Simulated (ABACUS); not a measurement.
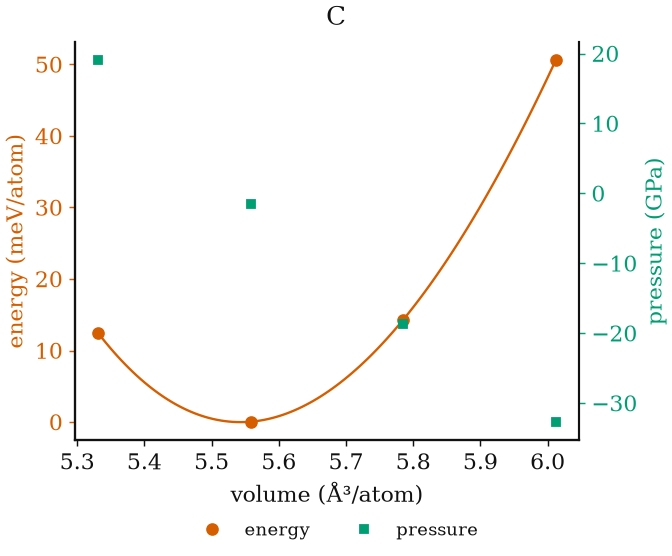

Plotted: energy and pressure against volume for C, space group Fd-3m (No. 227).

Cell as given: a = 2.522 Å, b = 2.522 Å, c = 2.522 Å, α = 60.00°, β = 60.00°, γ = 60.00°; 2 atoms.

How it was computed, with ABACUS 3.10.1: DFT in plane waves or numerical atomic orbitals with pseudopotentials, no spin polarisation; energies at scaled volumes of the given cell, shape and fractions fixed, counted from the fit's minimum, third-order Birch-Murnaghan fit. Level: LDA.

k mesh 10×10×10; occupations Fermi–Dirac; smearing width 0.05 eV; potentials PseudoDojo NC SR 0.4.1 LDA stringent; wave cutoff 1116 eV; density cutoff 4463 eV; program settings basis pw.

> What equilibrium volume and bulk modulus follow from the curve?

A third-order Birch–Murnaghan fit gives V0 = 5.54 Å³/atom, B0 = 464 GPa and B′ = 3.7.

> What does the pressure do across the range?

It falls from 19.07 GPa at volume 5.3315 Å³/atom to −32.72 GPa at 6.0122 Å³/atom, and changes sign near 5.54 Å³/atom.

Run times: 4 of the runs behind this (LDA equation of state; inputs of 2 atoms) took 1.8 to 2.3 s of wall time each, on 4 MPI ranks of Intel Xeon Platinum 8488C (Sapphire Rapids). The hosts were shared, so the times are rough.
